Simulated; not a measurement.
**Single-point calculation, with input and output: Mo$_{3}$Te$_{4}$**

Mo$_{3}$Te$_{4}$ (R-3, 14 atoms in the cell), computed with DFT r2SCAN, scalar-relativistic, plane waves, PAW, no spin polarisation.

The structure derives from an entry of the Crystallography Open Database. It belongs to a series of runs on one base structure; here: the database's cell and atoms. Figures and captions count atoms from 1; the log counts them from 0 in places.

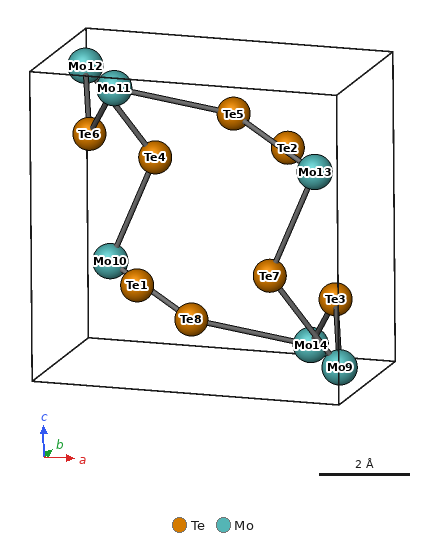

Fig. 1: The structure as given in the input (ball-and-stick view of the cell of the calculation, seen slightly off an axis; atoms are numbered from 1 in the order of the input). An atom can appear more than once, as a periodic image.

## Results in brief

- outcome: converged
- space group (tolerance 0.01 Å): R-3 (148)
- electrons treated: 212
- free energy: −85768.2234 eV
- Fermi energy: 12.091 eV
- gap on the k-point mesh: none (metallic)
- pressure: 1.85 GPa
- largest force (length of the vector): 0.449 eV/Å
- hardware: 4 threads of Oxide Virtual Turin-like (Zen 5), 32 GiB of memory available, shared host
- wall time: 61 s (CPU time 3.8 min)
- peak memory: 3.1 GiB

## Input file
```yaml
crystal:
  lattice:
    - [5.0895, 2.938424195, 3.8913333333]
    - [-5.0895, 2.938424195, 3.8913333333]
    - [0.0, -5.8768483901, 3.8913333333]
  atoms:
    - { symbol: Te, position: [0.29112, 0.29112, 0.29112] }
    - { symbol: Te, position: [0.70888, 0.70888, 0.70888] }
    - { symbol: Te, position: [0.87742, 0.61856, 0.24499] }
    - { symbol: Te, position: [0.24499, 0.87742, 0.61856] }
    - { symbol: Te, position: [0.61856, 0.24499, 0.87742] }
    - { symbol: Te, position: [0.12258, 0.38144, 0.75501] }
    - { symbol: Te, position: [0.75501, 0.12258, 0.38144] }
    - { symbol: Te, position: [0.38144, 0.75501, 0.12258] }
    - { symbol: Mo, position: [0.95521, 0.25991, 0.08152] }
    - { symbol: Mo, position: [0.08152, 0.95521, 0.25991] }
    - { symbol: Mo, position: [0.25991, 0.08152, 0.95521] }
    - { symbol: Mo, position: [0.04479, 0.74009, 0.91848] }
    - { symbol: Mo, position: [0.91848, 0.04479, 0.74009] }
    - { symbol: Mo, position: [0.74009, 0.91848, 0.04479] }
basis:
  ecutwfc: 500
kpoints:
  mp_grid: { grid: [6, 6, 6] }
hamiltonian:
  xc: r2scan
scf:
  occupations: { method: gaussian, width: 0.1 }
output:
  forces: true
  stress: true
  eigenvalues: true
  populations: true
```

Command:
```bash
dft run input.yaml --threads 4 --pin off --max-ram 10240MiB --backend cpu --events-out ev --progress --plain --runs-dir out
```

## What the program printed
```
Engine: dft, x86_64-unknown-linux-gnu
Pseudopotentials: kind: paw
Pseudopotential: Te, paw, valence charge 16, recommended cutoff 500 eV (meta_gga), Te.paw
Pseudopotential: Mo, paw, valence charge 14, recommended cutoff 500 eV (meta_gga), Mo.paw
Functional definition: r2SCAN
  parameter k0 = 0.174
  parameter k1 = 0.065
  parameter a1 = 4.9479
  exchange = r2scan_x(k0 = k0, k1 = k1, a1 = a1)
  correlation = r2scan_c
Crystal: 14 atoms, lattice volume = 349.172 Å³
Basis set: ecut = 500 eV, 8901 PW (Γ), exchange–correlation on 216×216×216 points (64 copies of the dense FFT grid, shifted against one another)
Bands: 128, of which v1, the nominal top of the filled ones, is band 106 counted from 1 (105 counted from 0)
Symmetry: 6 space group operations
Space group: R-3 (ITA 148), of the structure as read, at distance tolerance 7.0e-5 Å
k-points: 40 of 216
Non-local potential: Te, projectors of the file, l = 0: 2, l = 1: 2, l = 2: 2, l = 3: 2
Non-local potential: Mo, projectors of the file, l = 0: 3, l = 1: 2, l = 2: 2, l = 3: 1
PAW form: soft (Blöchl's): semilocal exchange-correlation on the pseudo side does not see the compensation charge
PAW frozen core: Te, regenerated for the run's functional (the file was generated under x = pbe(κ = 0.804, μ = 0.2195149727645171), c = pbe(β = 0.06672455060314922))
PAW frozen core: Mo, regenerated for the run's functional (the file was generated under x = pbe(κ = 0.804, μ = 0.2195149727645171), c = pbe(β = 0.06672455060314922))
PAW one-centre angular grid: Te, 590 points (default); XC on 160 Gauss nodes
PAW one-centre angular grid: Mo, 590 points (default); XC on 160 Gauss nodes
Initial density: superposition of atomic densities (neutral atoms: chi_scale 0, normalization atom), corrected by the library's trained network
Initial wavefunctions: pseudopotential atomic-orbital guess
Functional: x = r2scan, c = r2scan; τ floored in thin density (d = 2e-4 eV/Å³)
SCF iter   1: F=—  HF=-85768.098290 eV  |F-HF|=—  |Δ(HF+E_count)|=         —  Δρ=8.46e-3  dr2=2.98e-1  dr2_τ=1.42e-1  ethr=1.77e-3  ⟨swp⟩=6.0  Hψ=18908  notcnv=0  defer=4
preconditioner: auto → LDOS  [metal: Δε(μ)=0.031 eV  Ē_g=7.206 eV  σ=0.100 eV  W_gap=0.17  n_scr=86 (ndim 8)  ℏωp=18.2 eV  f_vac=0.047  D(μ)=6.43/eV (n_scr^D=32)  β→1.0]
SCF iter   2: F=—  HF=-85768.241696 eV  |F-HF|=—  |Δ(HF+E_count)|=   1.43e-1  Δρ=4.23e-3  dr2=8.07e-2  dr2_τ=2.27e-2  ethr=1.41e-4  ⟨swp⟩=2.0  Hψ=8653  notcnv=0  defer=547
SCF iter   3: F=—  HF=-85768.224454 eV  |F-HF|=—  |Δ(HF+E_count)|=   1.72e-2  Δρ=1.26e-3  dr2=8.65e-3  dr2_τ=5.53e-4  ethr=3.80e-5  ⟨swp⟩=2.0  Hψ=9102  notcnv=0  defer=547
SCF iter   4: F=—  HF=-85768.222880 eV  |F-HF|=—  |Δ(HF+E_count)|=   1.57e-3  Δρ=3.83e-4  dr2=9.07e-4  dr2_τ=6.38e-5  ethr=4.08e-6  ⟨swp⟩=2.0  Hψ=6982  notcnv=0  defer=547
SCF iter   5: F=—  HF=-85768.222999 eV  |F-HF|=—  |Δ(HF+E_count)|=   1.19e-4  Δρ=7.77e-5  dr2=1.54e-5  dr2_τ=1.58e-6  ethr=4.28e-7  ⟨swp⟩=2.0  Hψ=5953  notcnv=0  defer=547
SCF iter   6: F=—  HF=-85768.223410 eV  |F-HF|=—  |Δ(HF+E_count)|=   4.11e-4  Δρ=3.04e-5  dr2=3.30e-6  dr2_τ=1.71e-7  ethr=7.28e-9  ⟨swp⟩=2.0  Hψ=9017  notcnv=0  defer=547
SCF iter   7: F=—  HF=-85768.223411 eV  |F-HF|=—  |Δ(HF+E_count)|=   4.36e-7  Δρ=7.25e-6  dr2=1.41e-7  dr2_τ=1.30e-8  ethr=1.56e-9  ⟨swp⟩=2.0  Hψ=8582  notcnv=0  defer=547
SCF iter   8: F=-85768.223411 eV  HF=-85768.223411 eV  |F-HF|=1.75e-10  |Δ(HF+E_count)|=   8.67e-8  Δρ=1.86e-6  dr2=1.09e-8  dr2_τ=1.12e-9  ethr=4.72e-11  ⟨swp⟩=11.4  Hψ=22395  notcnv=0
SCF 1 converged in 8 iterations: F = -85768.223411 eV  dr2 = 1.09e-8
  greatest PAW one-centre occupation: 0.997 electrons in one spin orbital (limit 2), on the Te atom at site 6 (counted from 0), in its partial waves of l = 2
```

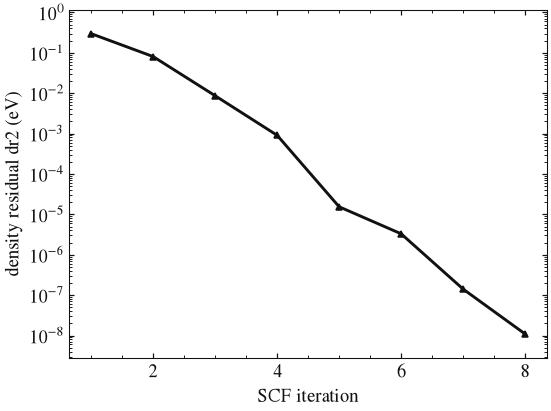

Fig. 2: Convergence of the self-consistent field: density residual dr2 against the SCF iteration. The residual falls at every step.

```
SCF converged after 8 iterations
Free energy (F): -85768.223411 eV
Harris-Foulkes:  -85768.223411 eV  (|F-HF|=1.75e-10)
Internal energy: -85768.189632 eV  (E = F + TS)
E sigma→0 (E₀):  -85768.206521 eV
Entropy (-TS):   -0.033779 eV (-2.413 meV/atom)
Fermi energy:    12.091365 eV
--- Per-component energies (eV) ---
  E_band       = -2841.697130
  E_kinetic    = 4097.818518
  E_local      = -19356.442198  (includes V_loc(G=0)·N_el)
  E_nonlocal   = -1619.545808
  E_hartree    = 10161.654167
  E_xc         = -1995.800651
  E_vxc        = -2434.779643  (∫ρ·V_xc dr)
  E_paw        = -56801.433908  (= ΣΔE_a)
  E_vpaw       = -4008.120622  (= ΣTr[D̂ρ^β])
  E_aug_tail   = -0.000306  (compensation charges beyond the density's cutoff)
  E_vtau       = 156.063124  (kinetic-family band-sum trace: ∫τ·v_τ [+ j·A + Jᵃ·Aᵃ] dr)
  E_ewald      = -20255.391066
  E_core_change = 0.951622  (= ΣΔE_core)
  E_smearing   = -0.033779  (= −TS)
  E_closure    = -0.000000  (closes the sum)
  Σ components = -85768.223411   (vs F -85768.223411, Δ=0.00e0)
--- Forces (eV/Å), atoms counted from 1 ---
  atom   1  Te     0.00000000    -0.00000000     0.07199175
  atom   2  Te    -0.00000000     0.00000000    -0.07199175
  atom   3  Te     0.00753097    -0.02095629     0.02694489
  atom   4  Te     0.01438319     0.01700016     0.02694489
  atom   5  Te    -0.02191417     0.00395613     0.02694489
  atom   6  Te    -0.00753097     0.02095629    -0.02694489
  atom   7  Te    -0.01438319    -0.01700016    -0.02694489
  atom   8  Te     0.02191417    -0.00395613    -0.02694489
  atom   9  Mo     0.39173037    -0.01703788    -0.21790795
  atom  10  Mo    -0.18110995     0.34776739    -0.21790795
  atom  11  Mo    -0.21062042    -0.33072951    -0.21790795
  atom  12  Mo    -0.39173037     0.01703788     0.21790795
  atom  13  Mo     0.18110995    -0.34776739     0.21790795
  atom  14  Mo     0.21062042     0.33072951     0.21790795
  max |Σ_I F_I| component: 1.11e-16 eV/Å
--- Stress (GPa, compression-positive) ---
        1.760505       0.000000       0.000000
       -0.000000       1.760505      -0.000000
        0.000000      -0.000000       2.031234
  P = ⅓ Tr σ = 1.8507 GPa (18.507 kbar)
--- Band table (eV; the first three rows and the last of 40) ---
  k-point 0: bands = ["-50.5203", "-50.4184", "-50.3875", "-50.3875", "-50.3392", "-50.3392", "-25.4708", "-25.4708", "-25.4697", "-25.4658", "-25.4626", "-25.4626", "-25.4552", "-25.4530", "-25.4524", "-25.4502", "-25.4502", "-25.4500", "-25.4500", "-25.4441", "-25.4441", "-25.4428", "-25.4419", "-25.4419", "-25.4048", "-25.4048", "-25.4035", "-25.4023", "-25.4023", "-25.4008", "-25.3939", "-25.3938", "-25.3916", "-25.3916", "-25.3906", "-25.3906", "-25.2883", "-25.2883", "-25.2880", "-25.2880", "-25.2695", "-25.2695", "-25.2686", "-25.2686", "-25.2640", "-25.2633", "-24.2849", "-24.1497", "-24.0961", "-24.0961", "-24.0955", "-24.0889", "-24.0889", "-23.7664", "-23.7664", "-23.7096", "-23.5530", "-23.5530", "-23.5467", "-23.5415", "-23.4530", "-23.4530", "-23.4528", "-23.4528", "-0.9243", "0.5112", "0.5112", "0.7255", "0.8714", "0.8808", "0.8808", "1.3000", "6.6537", "6.6537", "6.8883", "7.2830", "7.2830", "7.4318", "7.9312", "7.9312", "7.9486", "7.9508", "8.3783", "8.3783", "8.6945", "8.9958", "8.9958", "9.2998", "9.4862", "9.4862", "10.1180", "10.2532", "10.3197", "10.3197", "10.5455", "10.5938", "10.5938", "10.6162", "10.6162", "11.0552", "11.1287", "11.1287", "11.4409", "11.8888", "11.8888", "12.0115", "12.7535", "12.7535", "13.8443", "13.8443", "13.8782", "13.8782", "14.0047", "14.3959", "14.6183", "14.9387", "14.9387", "15.1055", "15.1055", "15.2455", "15.6173", "15.6639", "15.6639", "15.8862", "15.8862", "16.8276", "16.9862", "18.0047"]
  k-point 1: bands = ["-50.5201", "-50.4185", "-50.3878", "-50.3875", "-50.3392", "-50.3390", "-25.4721", "-25.4712", "-25.4696", "-25.4650", "-25.4626", "-25.4623", "-25.4555", "-25.4535", "-25.4513", "-25.4509", "-25.4505", "-25.4497", "-25.4495", "-25.4447", "-25.4437", "-25.4429", "-25.4417", "-25.4409", "-25.4049", "-25.4047", "-25.4034", "-25.4026", "-25.4022", "-25.4008", "-25.3939", "-25.3937", "-25.3919", "-25.3918", "-25.3905", "-25.3904", "-25.2884", "-25.2883", "-25.2880", "-25.2878", "-25.2695", "-25.2694", "-25.2686", "-25.2686", "-25.2640", "-25.2634", "-24.2844", "-24.1504", "-24.0996", "-24.0961", "-24.0952", "-24.0890", "-24.0854", "-23.7663", "-23.7657", "-23.7097", "-23.5535", "-23.5528", "-23.5480", "-23.5401", "-23.4581", "-23.4538", "-23.4522", "-23.4478", "-0.8567", "0.3756", "0.5409", "0.6930", "0.8064", "0.9023", "0.9738", "1.2796", "6.6372", "6.6942", "7.0070", "7.2136", "7.2898", "7.4304", "7.7004", "7.8553", "7.9143", "8.2080", "8.4589", "8.4968", "8.7784", "8.9842", "9.0515", "9.2940", "9.4200", "9.5367", "9.8980", "10.2926", "10.3489", "10.4010", "10.4835", "10.5033", "10.5880", "10.6786", "10.7191", "10.9496", "11.1637", "11.1889", "11.3780", "11.8680", "11.8921", "12.0318", "12.5978", "12.7031", "13.7100", "13.8261", "13.9053", "14.0353", "14.1099", "14.4220", "14.6148", "14.8443", "14.9930", "15.0219", "15.0802", "15.1755", "15.4729", "15.6143", "15.6963", "15.8818", "15.9866", "16.7132", "17.1099", "17.6538"]
  k-point 2: bands = ["-50.5199", "-50.4187", "-50.3882", "-50.3875", "-50.3392", "-50.3385", "-25.4737", "-25.4720", "-25.4697", "-25.4639", "-25.4624", "-25.4616", "-25.4558", "-25.4542", "-25.4516", "-25.4511", "-25.4502", "-25.4495", "-25.4488", "-25.4454", "-25.4434", "-25.4432", "-25.4410", "-25.4393", "-25.4050", "-25.4048", "-25.4035", "-25.4029", "-25.4020", "-25.4010", "-25.3937", "-25.3933", "-25.3925", "-25.3922", "-25.3902", "-25.3902", "-25.2885", "-25.2883", "-25.2880", "-25.2876", "-25.2695", "-25.2694", "-25.2687", "-25.2686", "-25.2639", "-25.2634", "-24.2837", "-24.1517", "-24.1030", "-24.0970", "-24.0933", "-24.0892", "-24.0826", "-23.7663", "-23.7645", "-23.7099", "-23.5547", "-23.5520", "-23.5496", "-23.5386", "-23.4620", "-23.4544", "-23.4520", "-23.4441", "-0.6660", "0.0497", "0.6166", "0.7252", "0.7686", "0.8719", "1.0276", "1.2401", "6.6490", "6.7250", "7.0255", "7.0948", "7.3600", "7.5334", "7.6851", "7.8210", "7.9708", "8.3274", "8.3866", "8.6717", "8.8975", "8.9737", "9.1309", "9.3587", "9.4756", "9.5876", "9.8328", "10.0872", "10.2371", "10.3347", "10.4042", "10.5007", "10.5925", "10.7480", "10.8125", "10.9633", "11.1141", "11.2392", "11.3488", "11.7985", "11.8915", "12.0421", "12.4245", "12.5498", "13.6665", "13.7476", "13.9697", "14.2153", "14.2719", "14.4543", "14.6184", "14.7501", "14.8112", "14.9351", "15.0485", "15.2184", "15.3204", "15.5232", "15.6517", "15.8847", "15.9721", "16.8000", "17.2792", "17.5031"]
  k-point 39: bands = ["-50.5188", "-50.4198", "-50.3890", "-50.3890", "-50.3378", "-50.3378", "-25.4795", "-25.4679", "-25.4679", "-25.4652", "-25.4652", "-25.4619", "-25.4563", "-25.4563", "-25.4538", "-25.4509", "-25.4509", "-25.4493", "-25.4435", "-25.4434", "-25.4434", "-25.4412", "-25.4412", "-25.4354", "-25.4058", "-25.4058", "-25.4046", "-25.4024", "-25.4018", "-25.4018", "-25.3939", "-25.3939", "-25.3923", "-25.3923", "-25.3901", "-25.3898", "-25.2882", "-25.2882", "-25.2877", "-25.2877", "-25.2693", "-25.2693", "-25.2688", "-25.2688", "-25.2637", "-25.2636", "-24.2782", "-24.1566", "-24.1016", "-24.1016", "-24.1004", "-24.0823", "-24.0823", "-23.7623", "-23.7623", "-23.7124", "-23.5564", "-23.5503", "-23.5503", "-23.5359", "-23.4681", "-23.4681", "-23.4405", "-23.4405", "0.3611", "0.3611", "0.4343", "0.4779", "0.4997", "0.4997", "0.7030", "0.7558", "6.9384", "7.0100", "7.2097", "7.2097", "7.3370", "7.9148", "7.9148", "7.9837", "8.1452", "8.1452", "8.4337", "9.0522", "9.1356", "9.1356", "9.4301", "9.4301", "9.7097", "9.8077", "9.8247", "9.8247", "9.8413", "9.8413", "10.4798", "10.4798", "10.5938", "10.5938", "10.7299", "10.9129", "11.2126", "11.3167", "11.3644", "11.3644", "11.4443", "11.4443", "12.2364", "12.2364", "13.7383", "13.7383", "14.1163", "14.1367", "14.2137", "14.2137", "14.5548", "14.6501", "14.6501", "14.7043", "14.8028", "14.8028", "15.1156", "15.4720", "15.4720", "16.3022", "16.3977", "16.3977", "17.5976", "18.0709"]
--- Löwdin populations: 14 sites ---
  site symbol       q [e]
     0     Te     15.9788
     1     Te     15.9788
     2     Te     15.9396
     3     Te     15.9396
     4     Te     15.9396
     5     Te     15.9396
     6     Te     15.9396
     7     Te     15.9396
     8     Mo     13.9193
     9     Mo     13.9193
    10     Mo     13.9193
    11     Mo     13.9193
    12     Mo     13.9193
    13     Mo     13.9193
  spilling = 0.004193 (of n_electrons = 212.000000)
```

## File populations.tsv
```
# site	symbol	l	j	q
# orbitals = lowdin
# n_electrons = 212.000000
# spilling = 0.004193
0	Te	0_5S	-	1.816979
0	Te	1_5P	-	4.164223
0	Te	2_4D	-	9.997552
1	Te	0_5S	-	1.816979
1	Te	1_5P	-	4.164223
1	Te	2_4D	-	9.997552
2	Te	0_5S	-	1.763975
2	Te	1_5P	-	4.178438
2	Te	2_4D	-	9.997233
3	Te	0_5S	-	1.763975
3	Te	1_5P	-	4.178438
3	Te	2_4D	-	9.997233
4	Te	0_5S	-	1.763975
4	Te	1_5P	-	4.178438
4	Te	2_4D	-	9.997233
5	Te	0_5S	-	1.763975
5	Te	1_5P	-	4.178438
5	Te	2_4D	-	9.997233
6	Te	0_5S	-	1.763975
6	Te	1_5P	-	4.178438
6	Te	2_4D	-	9.997233
7	Te	0_5S	-	1.763975
7	Te	1_5P	-	4.178438
7	Te	2_4D	-	9.997233
8	Mo	0_4S	-	1.964634
8	Mo	0_5S	-	0.569557
8	Mo	1_4P	-	5.989896
8	Mo	2_4D	-	5.395210
9	Mo	0_4S	-	1.964634
9	Mo	0_5S	-	0.569557
9	Mo	1_4P	-	5.989896
9	Mo	2_4D	-	5.395210
10	Mo	0_4S	-	1.964634
10	Mo	0_5S	-	0.569557
10	Mo	1_4P	-	5.989896
10	Mo	2_4D	-	5.395210
11	Mo	0_4S	-	1.964634
11	Mo	0_5S	-	0.569557
11	Mo	1_4P	-	5.989896
11	Mo	2_4D	-	5.395210
12	Mo	0_4S	-	1.964634
12	Mo	0_5S	-	0.569557
12	Mo	1_4P	-	5.989896
12	Mo	2_4D	-	5.395210
13	Mo	0_4S	-	1.964634
13	Mo	0_5S	-	0.569557
13	Mo	1_4P	-	5.989896
13	Mo	2_4D	-	5.395210
```

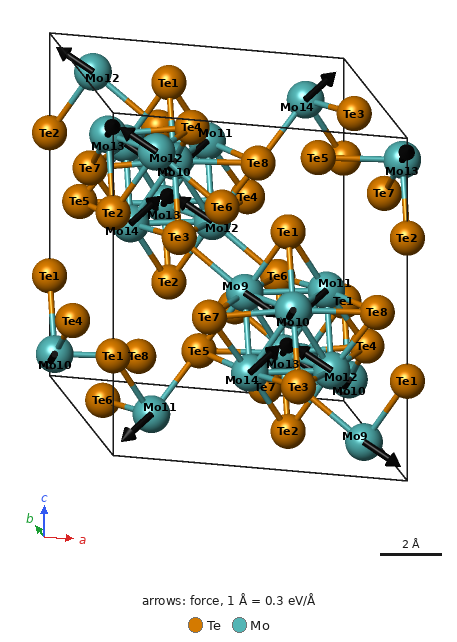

Fig. 3: Forces on the atoms as black arrows (ball-and-stick view of the cell 3 times as large as that of the calculation, set on its symmetry axes, seen slightly off an axis; atoms are numbered from 1 in the order of the input). The largest act on all 6 Mo atoms (0.45 eV/Å). The geometry is not a stationary point of this energy.

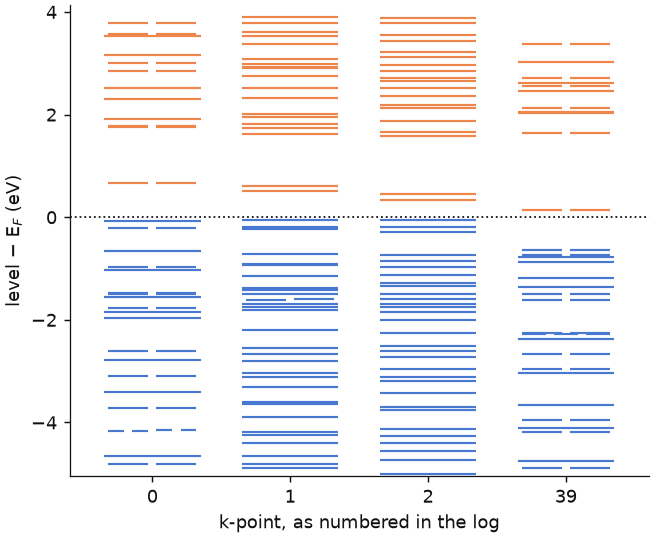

Fig. 4: Kohn–Sham levels near the Fermi level (dotted) at the few k-points that the log prints; levels within 0.02 eV of each other stand side by side. The system is metallic on the full mesh.
